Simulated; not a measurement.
# RuO+ (doublet): correlated methods under varied settings

Aim: run RuO+ (doublet) at one geometry under a spread of methods and options, and see what each costs and gives.

Computed with an electronic-structure code, Gaussian basis. Level: the settings change from run to run.

22 further runs of the same task are left out: 4 for a known fault of the program, 5 that didn't finish, 13 set aside as unsound or not needed.

### 1 The geometry

The geometry is a PBE0/def2-TZVP stationary point (not a proven minimum) of the parent state, kept for this charge and spin. No spin-orbit coupling is included. Elements past krypton take def2 core potentials.

2 atoms, charge 1, spin multiplicity 2.

Atoms are counted from 1 here; the program's logs count them from 0.

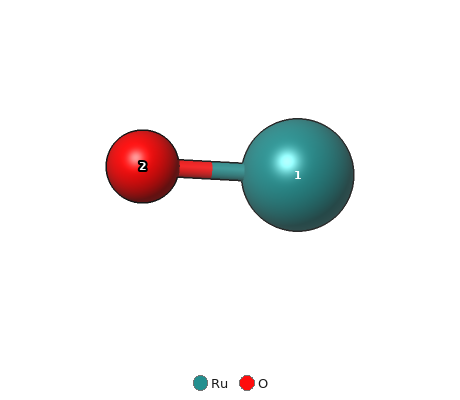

The geometry (ruthenium teal, oxygen red); atoms are numbered from 1 in the order of the file.

### 2 HF/def2-SVP

Input file in.yaml:

```yaml
crystal:
  periodic: [false, false, false]
  atoms:
    - {symbol: Ru, position_ang: [0.000000, 0.000000, 0.000000]}
    - {symbol: O, position_ang: [0.000000, 0.000000, 1.666400]}
basis:
  gaussian: {orbitals: def2-SVP, fitting: {mean_field: def2-universal-jkfit}}
total_charge: 1
magnetization: {spin_polarized: true, initial_magnetization: 1}
hamiltonian: {xc: hf}
output: {orbitals: {seedname: orbitals}}
```

Run with:

```sh
$ dft run in.yaml --threads 1 --pin off --events-out ev --progress --plain --max-ram 2393MiB
```

The program printed (excerpt; [...] marks lines left out):

```text
Functional definition: HF
  name "HF"
  cite "Fock, Z. Phys. 61, 126 (1930) doi:10.1007/BF01340294"
  parent pbe
[...]
332 factors; integrals over basis functions are off by at most 9.5e-2 eV
[...]
mean field -4586.07529523 eV, -168.5351585463 hartree, gradient 1.6e-6 eV, S^2 2.000269; 32 other end points of the search recorded, 0 dependent functions left out
reference -4586.07529523 eV, -168.5351585463 hartree; 12, 11 occupied and 33, 34 virtual orbitals, 332 factors
Total energy: -4586.07529523 eV, -168.5351585463 hartree
```

Run time: 10 s. Hardware: 1 thread of Arm Neoverse V2, shared host.

From the report: ⟨S²⟩ of the determinant 2.000 (pure doublet: 0.75). The determinant is far from a pure spin state, so its energy mixes those of several spin states (harmless only where they are near-degenerate, as at dissociation).

### 3 NEVPT2(13,8)/def2-SVP

Input file in.yaml:

```yaml
crystal:
  periodic: [false, false, false]
  atoms:
    - {symbol: Ru, position_ang: [0.000000, 0.000000, 0.000000]}
    - {symbol: O, position_ang: [0.000000, 0.000000, 1.666400]}
basis:
  gaussian: {orbitals: def2-SVP}
total_charge: 1
magnetization: {spin_polarized: false, initial_magnetization: 1}
correlation: {method: sc_nevpt2, electrons: outside_noble_gas, active_space: {window: {electrons: 13, orbitals: 8}}}
```

The command is unchanged.

The program printed (excerpt; [...] marks lines left out):

```text
Functional definition: HF
  name "HF"
  cite "Fock, Z. Phys. 61, 126 (1930) doi:10.1007/BF01340294"
  parent pbe
[...]
462 factors; integrals over basis functions are off by at most 1.6e-3 eV
[...]
mean field -4584.46579291 eV, -168.4760104269 hartree, gradient 2.0e-6 eV, S^2 0.750000; 24 other end points of the search recorded, 0 dependent functions left out
reference -4584.46579291 eV, -168.4760104269 hartree; 12, 11 occupied and 33, 34 virtual orbitals, 462 factors
state -4586.79379081 eV, -168.5615627718 hartree
state -4586.79379081 eV, -168.5615627718 hartree; corrected -4594.40530126 eV, -168.8412806217 hartree
Total energy: -4594.40530126 eV, -168.8412806217 hartree
```

Wall time 8 s (1 thread of Arm Neoverse V2, shared host).

From the report: 56 determinants; active occupations 2.00, 2.00, 1.97, 1.97, 1.94, 1.81, 1.08, 0.23.

### 4 BCCD/def2-SVP

Edit in.yaml of step 3 so:

```diff
@@ -9,2 +9,4 @@
 magnetization: {spin_polarized: false, initial_magnetization: 1}
-correlation: {method: sc_nevpt2, electrons: outside_noble_gas, active_space: {window: {electrons: 13, orbitals: 8}}}
+hamiltonian: {xc: {name: PBE0}}
+correlation: {method: bccd, electrons: valence}
+output: {forces: true}
```

Same command.

The program printed (excerpt; [...] marks lines left out):

```text
Functional definition: PBE0
  name "PBE0"
  cite "Adamo & Barone, J. Chem. Phys. 110, 6158 (1999) doi:10.1063/1.478522"
  cite "Perdew, Burke & Ernzerhof, Phys. Rev. Lett. 77, 3865 (1996) doi:10.1103/PhysRevLett.77.3865"
  parent pbe
[...]
462 factors; integrals over basis functions are off by at most 1.6e-3 eV
[...]
mean field -4613.00530488 eV, -169.5248181471 hartree, gradient 8.8e-6 eV, S^2 0.750000; 6 other end points of the search recorded, 0 dependent functions left out
[...]
unrestricted determinant -4585.74852228 eV, -168.5231498618 hartree, S^2 2.0451
1 core orbitals not correlated: weight in the atoms' cores, before any rotation towards them, 1.000 or more for the frozen orbitals, at most 0.000 for the correlated occupied ones
reference -4583.75124134 eV, -168.4497511410 hartree; 11, 10 occupied and 33, 34 virtual orbitals, 462 factors
second order -17.80468051 eV of doubles, -0.53694595 eV of singles
cycle   1  -11.22277335 eV  change     7.0e0 eV  update   4.0e-1
[...]
cycle  36  -15.19695938 eV  change   -3.0e-7 eV  update   2.6e-7
WARN: the results are in doubt because among natural orbitals full CI differs from the method by -0.481 eV
[...]
Total energy: -4598.94820072 eV, -169.0082290973 hartree
Atom 0 at     0.000000     0.000000     0.000000 Å, force     0.000000     0.000000     3.721359 eV/Å
Atom 1 at     0.000000     0.000000     1.666400 Å, force    -0.000000    -0.000000    -3.721359 eV/Å
Dipole moment:     0.000000     0.000000    -0.735454 e Å
In doubt: among natural orbitals full CI differs from the method by -0.481 eV
```

It took 24 s on 1 thread of Arm Neoverse V2, shared host; peak memory 0.25 GiB.

From the report: correlation -15.1970 eV; largest double amplitude 0.12. Mind the lines of doubt at the end of the log.

### 5 All runs side by side

 † marks a result that the program doubts.

| level | correlated | functions | energy (eV) | time |
| --- | --- | --- | --- | --- |
| HF/def2-SVP |  | 45 | -4586.0753 | 10 s |
| NEVPT2(13,8)/def2-SVP | outside noble gas | 45 | -4594.4053 | 8 s |
| BCCD/def2-SVP (on PBE0 orbitals) † | valence | 45 | -4598.9482 | 24 s |

### 6 What came out

| quantity | value |
| --- | --- |
| runs | 3 |
| quickest | NEVPT2(13,8)/def2-SVP, 8 s |
| slowest | BCCD/def2-SVP (on PBE0 orbitals) †, 24 s |

**Reading.** Total energies in different bases, with other cores or another treatment of relativity can't be set against each other. BCCD/def2-SVP (on PBE0 orbitals) † took 3 times as long as NEVPT2(13,8)/def2-SVP; the jobs differ in more than the method.
